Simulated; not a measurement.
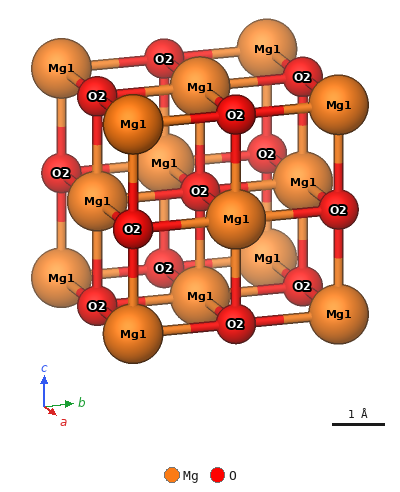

*The input geometry (ball-and-stick view of the cell 4 times as large as that of the calculation, set on its symmetry axes, seen slightly off an axis; atoms are numbered from 1 in the order of the input). An atom can appear more than once, as a periodic image.*

Near neighbours in the periodic cell (some may lie outside the picture): Mg has 6 O at 2.10 Å; O has 6 Mg at 2.10 Å.

## Run report: MgO, single-point calculation

- system: MgO (2 atoms in the cell)
- method: DFT PBEsol, scalar-relativistic, plane waves, PAW, no spin polarisation

The structure derives from a Materials Project entry. Figures and captions count atoms from 1; the log counts them from 0 in places.

Input file
```yaml
crystal:
  lattice:
    - [0.0, 2.0970013927, 2.0970013927]
    - [2.0970013927, 0.0, 2.0970013927]
    - [2.0970013927, 2.0970013927, 0.0]
  atoms:
    - { symbol: Mg, position: [0.0, 0.0, 0.0] }
    - { symbol: O, position: [0.5, 0.5, 0.5] }
basis:
  ecutwfc: 420
kpoints:
  mp_grid: { grid: [8, 8, 8] }
hamiltonian:
  xc: pbesol
scf:
  occupations: { method: gaussian, width: 0.1 }
output:
  forces: true
  stress: true
  eigenvalues: true
```

Hardware: 8 threads of Arm Neoverse V1, 24 GiB of memory available, shared host.

Run as:
```bash
dft run input.yaml --threads 8 --pin off --max-ram 16384MiB --backend cpu --events-out ev --progress --plain --runs-dir out
```

The program's output
```
Engine: dft, aarch64-unknown-linux-gnu
Pseudopotentials: kind: paw
Pseudopotential: Mg, paw, valence charge 10, recommended cutoff 420 eV (normal), Mg.paw
Pseudopotential: O, paw, valence charge 6, recommended cutoff 420 eV (normal), O.paw
Functional definition: PBEsol
  exchange = pbesol_x
  correlation = pbesol_c
Crystal: 2 atoms, lattice volume = 18.443 Å³
Basis set: ecut = 420 eV, 339 PW (Γ), exchange–correlation on 40×40×40 points (8 copies of the dense FFT grid, shifted against one another)
Bands: 12, of which v1, the nominal top of the filled ones, is band 8 counted from 1 (7 counted from 0)
Symmetry: 48 space group operations
Space group: Fm-3m (ITA 225), of the structure as read, at distance tolerance 2.6e-5 Å
k-points: 29 of 512
Non-local potential: Mg, projectors of the file, l = 0: 3, l = 1: 2, l = 2: 1
Non-local potential: O, projectors of the file, l = 0: 2, l = 1: 2, l = 2: 1
PAW form: soft (Blöchl's): semilocal exchange-correlation on the pseudo side does not see the compensation charge
PAW frozen core: Mg, regenerated for the run's functional, and the local potential with it (the file was generated under x = pbe(κ = 0.804, μ = 0.2195149727645171), c = pbe(β = 0.06672455060314922))
PAW frozen core: O, regenerated for the run's functional, and the local potential with it (the file was generated under x = pbe(κ = 0.804, μ = 0.2195149727645171), c = pbe(β = 0.06672455060314922))
PAW one-centre angular grid: Mg, 110 points (default); XC on 64 Gauss nodes
PAW one-centre angular grid: O, 110 points (default); XC on 64 Gauss nodes
Initial density: superposition of atomic densities (neutral atoms: chi_scale 0, normalization atom), corrected by the library's trained network
Initial wavefunctions: pseudopotential atomic-orbital guess
Functional: x = pbesol(κ = 0.804, μ = 0.12345679012345678), c = pbesol(β = 0.046)
SCF iter   1: F=—  HF=-2475.878919 eV  |F-HF|=—  |Δ(HF+E_count)|=         —  Δρ=1.47e-2  dr2=3.17e-2  ethr=1.77e-3  ⟨swp⟩=5.0  Hψ=1936  notcnv=0
preconditioner: auto → none  [insulator: Δε(μ)=4.633 eV  Ē_g=18.440 eV  σ=0.100 eV  W_gap=1.00  n_scr=8 (ndim 8)  ℏωp=24.5 eV  f_vac=0.000  D(μ)=0.00/eV (n_scr^D=0)  ε∞_Penn≈2.8]
SCF iter   2: F=—  HF=-2475.870254 eV  |F-HF|=—  |Δ(HF+E_count)|=   8.66e-3  Δρ=4.15e-3  dr2=3.10e-3  ethr=1.98e-4  ⟨swp⟩=1.9  Hψ=617  notcnv=0
SCF iter   3: F=—  HF=-2475.869462 eV  |F-HF|=—  |Δ(HF+E_count)|=   7.91e-4  Δρ=6.65e-4  dr2=4.37e-5  ethr=1.94e-5  ⟨swp⟩=2.0  Hψ=433  notcnv=0
SCF iter   4: F=—  HF=-2475.869444 eV  |F-HF|=—  |Δ(HF+E_count)|=   1.84e-5  Δρ=9.92e-5  dr2=7.20e-7  ethr=2.73e-7  ⟨swp⟩=2.6  Hψ=563  notcnv=0
iter 5 did not close the SCF: its close was put off for the readings that it lacked (scf_convergence_deferred on its scf_iter line)
SCF iter   5: F=-2475.869443 eV  HF=-2475.869443 eV  |F-HF|=7.35e-8  |Δ(HF+E_count)|=   6.29e-7  Δρ=3.09e-5  dr2=7.34e-8  ethr=4.50e-9  ⟨swp⟩=2.0  Hψ=476  notcnv=0
SCF iter   6: F=-2475.869443 eV  HF=-2475.869443 eV  |F-HF|=2.47e-10  |Δ(HF+E_count)|=   2.98e-8  Δρ=3.57e-6  dr2=1.17e-9  ethr=4.59e-10  ⟨swp⟩=2.2  Hψ=1347  notcnv=0
SCF 1 converged in 6 iterations: F = -2475.869443 eV  dr2 = 1.17e-9
  greatest PAW one-centre occupation: 1.000 electrons in one spin orbital (limit 2), on the Mg atom at site 0 (counted from 0), in its partial waves of l = 0
```

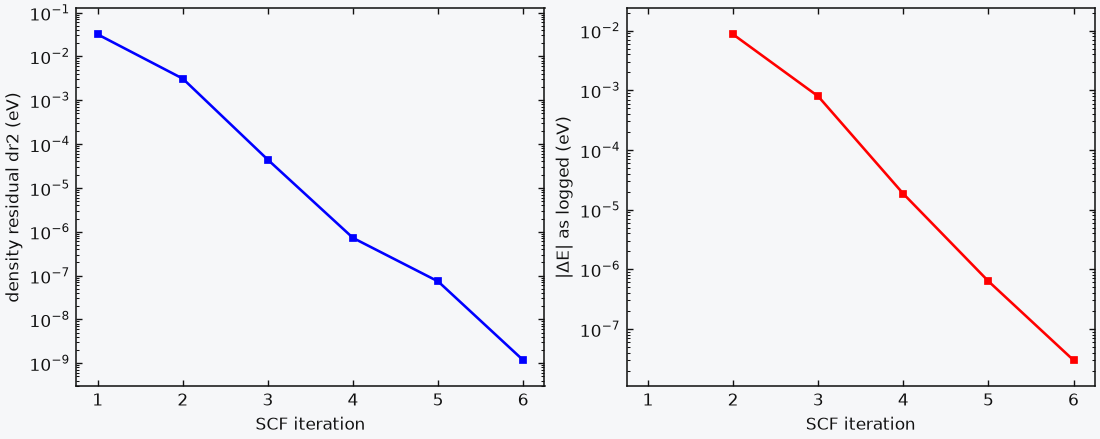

*Convergence of the self-consistent field: density residual dr2 and size of the energy change against the SCF iteration.*

The residual falls at every step.

```
SCF converged after 6 iterations
Free energy (F): -2475.869443 eV
Harris-Foulkes:  -2475.869443 eV  (|F-HF|=2.47e-10)
Internal energy: -2475.869443 eV  (E = F + TS)
E sigma→0 (E₀):  -2475.869443 eV
Fermi energy:    10.555158 eV
--- Per-component energies (eV) ---
  E_band       = -289.417729
  E_kinetic    = 255.367527
  E_local      = -1592.843164  (includes V_loc(G=0)·N_el)
  E_nonlocal   = 143.773101
  E_hartree    = 549.759072
  E_xc         = -104.042665
  E_vxc        = -134.067957  (∫ρ·V_xc dr)
  E_paw        = -433.061321  (= ΣΔE_a)
  E_vpaw       = -61.167423  (= ΣTr[D̂ρ^β])
  E_aug_tail   = 0.002511  (compensation charges beyond the density's cutoff)
  E_ewald      = -1294.918655
  E_core_change = 0.094150  (= ΣΔE_core)
  E_smearing   = -0.000000  (= −TS)
  E_closure    = -0.000000  (closes the sum)
  Σ components = -2475.869443   (vs F -2475.869443, Δ=0.00e0)
--- Forces (eV/Å), atoms counted from 1 ---
  atom   1  Mg    -0.00000000     0.00000000     0.00000000
  atom   2  O      0.00000000    -0.00000000    -0.00000000
  max |Σ_I F_I| component: 1.52e-29 eV/Å
--- Stress (GPa, compression-positive) ---
        2.323579       0.000000       0.000000
       -0.000000       2.323579      -0.000000
       -0.000000       0.000000       2.323579
  P = ⅓ Tr σ = 2.3236 GPa (23.236 kbar)
--- Band table (eV; the first three rows and the last of 29) ---
  k-point 0: bands = ["-63.6352", "-30.5483", "-30.5483", "-30.5483", "-9.0866", "8.1745", "8.1745", "8.1745", "12.9335", "23.9214", "23.9214", "23.9214"]
  k-point 1: bands = ["-63.6338", "-30.5623", "-30.5497", "-30.5497", "-8.9108", "7.2012", "8.0683", "8.0683", "13.8521", "22.2054", "24.2859", "24.2859"]
  k-point 2: bands = ["-63.6304", "-30.5959", "-30.5530", "-30.5530", "-8.4540", "5.4593", "7.8236", "7.8236", "15.2813", "20.6793", "24.8063", "24.8063"]
  k-point 28: bands = ["-63.6225", "-30.6038", "-30.6038", "-30.5819", "-7.4068", "5.1529", "5.1529", "6.3608", "19.7694", "19.7694", "20.4049", "23.7457"]
```

Summary

| quantity | value |
| --- | --- |
| outcome | converged |
| space group (tolerance 0.01 Å) | Fm-3m (225) |
| electrons treated | 16 |
| free energy | −2475.8694 eV |
| Fermi energy | 10.555 eV |
| gap on the k-point mesh | 4.76 eV |
| pressure | 2.32 GPa |
| largest force (length of the vector) | under 0.001 eV/Å |
| peak memory | 0.26 GiB |

The PBEsol single point behind this (2 atoms in its input) took 0.44 s on 8 threads of Arm Neoverse V1. The machine was shared, so the time is rough. The program was a development build.
